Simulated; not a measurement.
# Ir: what the functional changes, part 2 of 2

How much do pressure and electronic structure of Ir hang on the functional? The cell is held and solved under LDA, PBEsol, r²SCAN. Some runs scale the volume too.

Several functionals; a database cell (COD). The steps go on from the part before.

**7. PBEsol, PAW**

Input file input.yaml:

```yaml
crystal:
  lattice:
    - [0.0, 1.9197, 1.9197]
    - [1.9197, 0.0, 1.9197]
    - [1.9197, 1.9197, 0.0]
  atoms:
    - { symbol: Ir, position: [0.0, 0.0, 0.0] }
kpoints:
  mp_grid: { grid: [18, 18, 18] }
  band_path:
    path:
      - [0.0, 0.0, 0.0]
      - [0.5, 0.0, 0.5]
      - [0.625, 0.25, 0.625]
      - [0.375, 0.375, 0.75]
      - [0.0, 0.0, 0.0]
      - [0.5, 0.5, 0.5]
      - [0.5, 0.25, 0.75]
      - [0.5, 0.0, 0.5]
    npoints: 5
scf:
  occupations: { method: fermi_dirac, width: 0.05 }
hamiltonian:
  xc: pbesol
  pseudopotentials: { kind: paw }
output:
  forces: true
  stress: true
  eigenvalues: true
  efg: { contact_densities: true }
```

Log, cut to the lines that bear on the results:

```text
Ir: output.efg is read without spin–orbit coupling, which moves field gradients at and beside such atoms by some per cent and up to a factor of two; PAW files take it under magnetization.noncollinear and magnetization.spin_orbit
[...]
Pseudopotentials: kind: paw
Pseudopotential: Ir, paw, valence charge 17, recommended cutoff 420 eV (normal)
Functional definition: PBEsol
[...]
Crystal: 1 atoms, lattice volume = 14.149 Å³
Basis set: ecut = 420 eV, 283 PW (Γ), exchange–correlation on 40×40×40 points (8 copies of the dense FFT grid, shifted against one another)
Bands: 13, of which v1, the nominal top of the filled ones, is band 9 counted from 1 (8 counted from 0)
Symmetry: 48 space group operations
Space group: Fm-3m (ITA 225), of the structure as read, at distance tolerance 2.4e-5 Å
k-points: 195 of 5832
[...]
NSCF: frozen V_eff on 36 k-points
SCF converged after 6 iterations
Free energy (F): -11799.039205 eV
[...]
E sigma→0 (E₀):  -11799.035152 eV
Entropy (-TS):   -0.008107 eV (-8.107 meV/atom)
Fermi energy:    25.682756 eV
[...]
--- Forces (eV/Å), atoms counted from 1 ---
  atom   1  Ir    -0.00000000    -0.00000000     0.00000000
[...]
--- Stress (GPa, compression-positive) ---
       -2.686646       0.000000       0.000000
       -0.000000      -2.686646       0.000000
        0.000000      -0.000000      -2.686646
  P = ⅓ Tr σ = -2.6866 GPa (-26.866 kbar)
--- PAW observables at the nuclei: V_zz in 10²¹ V/m², potentials from the cell's mean, atoms counted from 1 ---
  atom   1  Ir V_zz =    +0.000000   η = 0.0000   by run symmetry: forbidden
            electrostatic potential = -15798.213000 V   contact ρ = 11152099.868908 e/Å³
--- Band table (eV; the first three rows and the last of 195) ---
  k-point 0: bands = ["-67.2466", "-23.6953", "-23.6953", "-23.6953", "14.4688", "21.7460", "21.7460", "21.7460", "24.4635", "24.4635", "39.2169", "44.7170", "44.7170"]
[...]
```

Run time: 2.5 s. Hardware: 1 thread, shared host.

In short: pressure -2.69 GPa; no gap.

**8. r²SCAN, LAPW**

Changes to input.yaml since step 7:

```diff
@@ -23,4 +23,4 @@
 hamiltonian:
-  xc: pbesol
-  pseudopotentials: { kind: paw }
+  xc: r2scan
+  pseudopotentials: { kind: all_electron, lapw: { basis_error: 0.0005 } }
 output:
@@ -29,2 +29 @@
   eigenvalues: true
-  efg: { contact_densities: true }
```

Log, cut to the lines that bear on the results:

```text
LAPW: plane waves up to 8.940 Å⁻¹, error target 5.0e-4 eV per atom; small_component_spin mean_spin; Ir in spheres of 1.357 Å, 41 of its electrons in bands, Dirac shells []
[...]
[... 2 set-up lines as earlier in the session ...]
Functional definition: r2SCAN
[...]
Crystal: 1 atoms, lattice volume = 14.149 Å³
Basis set: ecut = 304.50331501389724 eV, 169 PW (Γ), exchange–correlation at level 3
Bands: 25, of which v1, the nominal top of the filled ones, is band 21 counted from 1 (20 counted from 0)
[... 2 set-up lines as earlier in the session ...]
k-points: 195 of 5832
[...]
SCF iter   1: F=—  HF=-485081.348108 eV  |F-HF|=—  |Δ(HF+E_count)|=         —  Δρ=1.40e-2  dr2=1.02e-2  dr2_τ=1.02e0  ethr=2.45e-5  ⟨swp⟩=3.7  Hψ=32268  notcnv=0
[...]
the basis was enlarged: its passes take 6.7 MiB over the memory plan, 1 of 1 planned eigensolver slots
[...]
SCF iter   6: F=-485081.372361 eV  HF=-485081.372361 eV  |F-HF|=2.18e-7  |Δ(HF+E_count)|=   1.33e-5  Δρ=2.26e-5  dr2=3.04e-8  dr2_τ=3.71e-8  ethr=6.85e-9  ⟨swp⟩=3.0  Hψ=15061  notcnv=0
[...]
NSCF: frozen V_eff on 36 k-points
SCF converged after 6 iterations
Free energy (F): -485081.372361 eV
[...]
E sigma→0 (E₀):  -485081.368429 eV
Entropy (-TS):   -0.007864 eV (-7.864 meV/atom)
Fermi energy:    31.787470 eV
[...]
--- Forces (eV/Å), atoms counted from 1 ---
  atom   1  Ir    -0.00000000    -0.00000000    -0.00000000
[...]
--- Stress (GPa, compression-positive) ---
        1.597082       0.000000      -0.000000
        0.000000       1.597082       0.000000
       -0.000000       0.000000       1.597082
  P = ⅓ Tr σ = 1.5971 GPa (15.971 kbar)
--- Band table (eV; the first three rows and the last of 195) ---
[... band rows left out ...]
[...]
```

It took 17 s on 1 thread, shared host.

Result: pressure 1.60 GPa; no gap.

**9. r²SCAN, PAW**

Changes to input.yaml since step 8:

```diff
@@ -24,3 +24,3 @@
   xc: r2scan
-  pseudopotentials: { kind: all_electron, lapw: { basis_error: 0.0005 } }
+  pseudopotentials: { kind: paw }
 output:
@@ -29 +29,2 @@
   eigenvalues: true
+  efg: { contact_densities: true }
```

Log, cut to the lines that bear on the results:

```text
Ir: output.efg is read without spin–orbit coupling, which moves field gradients at and beside such atoms by some per cent and up to a factor of two; PAW files take it under magnetization.noncollinear and magnetization.spin_orbit
[...]
[... 1 set-up line as earlier in the session ...]
Pseudopotential: Ir, paw, valence charge 17, recommended cutoff 500 eV (meta_gga)
[... 1 set-up line as earlier in the session ...]
[...]
Crystal: 1 atoms, lattice volume = 14.149 Å³
Basis set: ecut = 500 eV, 339 PW (Γ), exchange–correlation on 80×80×80 points (64 copies of the dense FFT grid, shifted against one another)
Bands: 13, of which v1, the nominal top of the filled ones, is band 9 counted from 1 (8 counted from 0)
[... 2 set-up lines as earlier in the session ...]
k-points: 195 of 5832
[...]
NSCF: frozen V_eff on 36 k-points
SCF converged after 6 iterations
Free energy (F): -11948.728677 eV
[...]
E sigma→0 (E₀):  -11948.724745 eV
Entropy (-TS):   -0.007864 eV (-7.864 meV/atom)
Fermi energy:    25.613887 eV
[...]
--- Forces (eV/Å), atoms counted from 1 ---
  atom   1  Ir    -0.00000000     0.00000000     0.00000000
[...]
--- Stress (GPa, compression-positive) ---
        1.451995       0.000000       0.000000
        0.000000       1.451995       0.000000
       -0.000000       0.000000       1.451995
  P = ⅓ Tr σ = 1.4520 GPa (14.520 kbar)
--- PAW observables at the nuclei: V_zz in 10²¹ V/m², potentials from the cell's mean, atoms counted from 1 ---
  atom   1  Ir V_zz =    -0.000000   η = 0.0000   by run symmetry: forbidden
            electrostatic potential = -15798.239539 V   contact ρ = 11161147.235018 e/Å³
--- Band table (eV; the first three rows and the last of 195) ---
  k-point 0: bands = ["-69.3655", "-25.1951", "-25.1951", "-25.1951", "14.0673", "21.5725", "21.5725", "21.5725", "24.2866", "24.2866", "39.8312", "45.6253", "45.6253"]
[...]
```

Wall time 4.5 s (1 thread, shared host).

Result: pressure 1.45 GPa; no gap.

**10. r²SCAN, LAPW, volume × 1.04**

Input file input.yaml:

```yaml
crystal:
  lattice:
    - [0.0, 1.9449621075, 1.9449621075]
    - [1.9449621075, 0.0, 1.9449621075]
    - [1.9449621075, 1.9449621075, 0.0]
  atoms:
    - { symbol: Ir, position: [0.0, 0.0, 0.0] }
kpoints:
  mp_grid: { grid: [18, 18, 18] }
scf:
  occupations: { method: fermi_dirac, width: 0.05 }
hamiltonian:
  xc: r2scan
  pseudopotentials: { kind: all_electron, lapw: { basis_error: 0.0005 } }
output:
  forces: true
  stress: true
  eigenvalues: true
```

Log, cut to the lines that bear on the results:

```text
LAPW: plane waves up to 8.798 Å⁻¹, error target 5.0e-4 eV per atom; small_component_spin mean_spin; Ir in spheres of 1.375 Å, 41 of its electrons in bands, Dirac shells []
[...]
[... 3 set-up lines as earlier in the session ...]
[...]
Crystal: 1 atoms, lattice volume = 14.715 Å³
Basis set: ecut = 294.9403686658696 eV, 169 PW (Γ), exchange–correlation at level 3
Bands: 25, of which v1, the nominal top of the filled ones, is band 21 counted from 1 (20 counted from 0)
[... 1 set-up line as earlier in the session ...]
Space group: Fm-3m (ITA 225), of the structure as read, at distance tolerance 2.5e-5 Å
k-points: 195 of 5832
[...]
SCF iter   1: F=—  HF=-485081.329996 eV  |F-HF|=—  |Δ(HF+E_count)|=         —  Δρ=1.35e-2  dr2=1.02e-2  dr2_τ=1.04e0  ethr=2.46e-5  ⟨swp⟩=3.7  Hψ=32235  notcnv=0
[...]
the basis was enlarged: its passes take 6.7 MiB over the memory plan, 1 of 1 planned eigensolver slots
[...]
SCF iter   8: F=-485081.352866 eV  HF=-485081.352866 eV  |F-HF|=1.59e-8  |Δ(HF+E_count)|=   1.61e-7  Δρ=9.82e-6  dr2=1.39e-8  dr2_τ=4.32e-8  ethr=2.42e-10  ⟨swp⟩=3.0  Hψ=15038  notcnv=0
[...]
SCF converged after 8 iterations
Free energy (F): -485081.352866 eV
[...]
E sigma→0 (E₀):  -485081.348658 eV
Entropy (-TS):   -0.008416 eV (-8.416 meV/atom)
Fermi energy:    30.296801 eV
[...]
--- Forces (eV/Å), atoms counted from 1 ---
  atom   1  Ir    -0.00000000     0.00000000    -0.00000000
[...]
--- Stress (GPa, compression-positive) ---
      -12.082088      -0.000000      -0.000000
       -0.000000     -12.082088      -0.000000
       -0.000000      -0.000000     -12.082088
  P = ⅓ Tr σ = -12.0821 GPa (-120.821 kbar)
--- Band table (eV; the first three rows and the last of 195) ---
[... band rows left out ...]
[...]
```

Run time: 18 s. Hardware: 1 thread, shared host.

In short: pressure -12.08 GPa; no gap.

**11. r²SCAN, PAW, volume × 1.04**

Changes to input.yaml since step 10:

```diff
@@ -13,3 +13,3 @@
   xc: r2scan
-  pseudopotentials: { kind: all_electron, lapw: { basis_error: 0.0005 } }
+  pseudopotentials: { kind: paw }
 output:
@@ -18 +18,2 @@
   eigenvalues: true
+  efg: { contact_densities: true }
```

Log, cut to the lines that bear on the results:

```text
Ir: output.efg is read without spin–orbit coupling, which moves field gradients at and beside such atoms by some per cent and up to a factor of two; PAW files take it under magnetization.noncollinear and magnetization.spin_orbit
[...]
[... 3 set-up lines as earlier in the session ...]
[...]
Crystal: 1 atoms, lattice volume = 14.715 Å³
Basis set: ecut = 500 eV, 339 PW (Γ), exchange–correlation on 96×96×96 points (64 copies of the dense FFT grid, shifted against one another)
Bands: 13, of which v1, the nominal top of the filled ones, is band 9 counted from 1 (8 counted from 0)
[... 2 set-up lines as earlier in the session ...]
k-points: 195 of 5832
[...]
SCF converged after 6 iterations
Free energy (F): -11948.708683 eV
[...]
E sigma→0 (E₀):  -11948.704475 eV
Entropy (-TS):   -0.008418 eV (-8.418 meV/atom)
Fermi energy:    24.360370 eV
[...]
--- Forces (eV/Å), atoms counted from 1 ---
  atom   1  Ir    -0.00000000    -0.00000000     0.00000000
[...]
--- Stress (GPa, compression-positive) ---
      -12.215736      -0.000000      -0.000000
        0.000000     -12.215736      -0.000000
       -0.000000       0.000000     -12.215736
  P = ⅓ Tr σ = -12.2157 GPa (-122.157 kbar)
--- PAW observables at the nuclei: V_zz in 10²¹ V/m², potentials from the cell's mean, atoms counted from 1 ---
  atom   1  Ir V_zz =    -0.000000   η = 0.0000   by run symmetry: forbidden
            electrostatic potential = -15796.771213 V   contact ρ = 11161129.304585 e/Å³
--- Band table (eV; the first three rows and the last of 195) ---
  k-point 0: bands = ["-70.4946", "-26.3642", "-26.3642", "-26.3642", "13.2420", "20.5594", "20.5594", "20.5594", "23.1041", "23.1041", "38.6998", "44.2695", "44.2695"]
[...]
```

Run time: 3.9 s. Hardware: 1 thread, shared host.

This run gives: pressure -12.22 GPa; no gap.

**12. Functionals side by side**

| run | pressure (GPa) | SCF cycles, all passes |
| --- | --- | --- |
| LDA, LAPW | -8.51 | 7 |
| LDA, PAW | -8.52 | 6 |
| LDA, LAPW, volume × 0.96 | 7.89 | 6 |
| LDA, PAW, volume × 0.96 | 7.90 | 6 |
| PBEsol, LAPW | -2.72 | 6 |
| PBEsol, PAW | -2.69 | 6 |
| r²SCAN, LAPW | 1.60 | 6 |
| r²SCAN, PAW | 1.45 | 6 |
| r²SCAN, LAPW, volume × 1.04 | -12.08 | 8 |
| r²SCAN, PAW, volume × 1.04 | -12.22 | 6 |

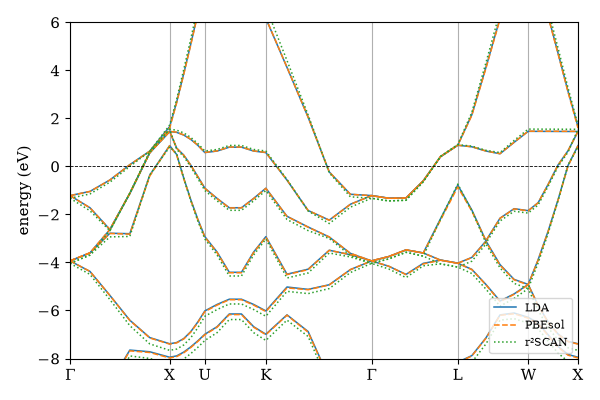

The leg U–K joins two equivalent points. Bands of 3 runs (LDA; PBEsol; r²SCAN) drawn together, counted from each run's Fermi level.

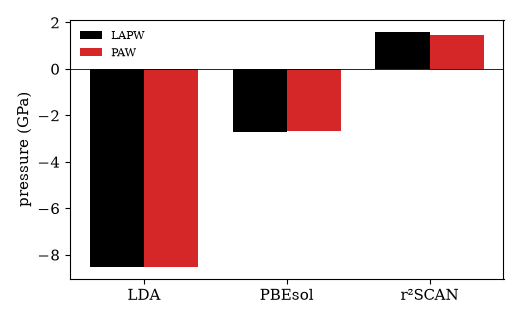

Pressure at the given cell by functional.

**13. Summary of results**

What follows sums up all 2 parts.

```
                             quantity       value
                 pressure, LDA (LAPW)   -8.51 GPa
              pressure, PBEsol (LAPW)   -2.72 GPa
              pressure, r²SCAN (LAPW)    1.60 GPa
   pressure, LDA, LAPW, volume × 0.96    7.89 GPa
pressure, r²SCAN, LAPW, volume × 1.04  -12.08 GPa
```

LAPW pressures run LDA (-8.5 GPa) < PBEsol (-2.7 GPa) < r²SCAN (1.6 GPa); a lower pressure means a smaller equilibrium volume. A straight line through the two LDA volumes puts zero pressure near 13.86 Å³/atom. A straight line through the two r²SCAN volumes puts zero pressure near 14.22 Å³/atom. Over the pairs set side by side here (LDA, LDA, PBEsol, r²SCAN, r²SCAN), PAW stays within 0.15 GPa of LAPW. Spin-orbit coupling is left out, though the cell holds Ir; in elements this heavy it can shift bands and gaps by tenths of an eV.
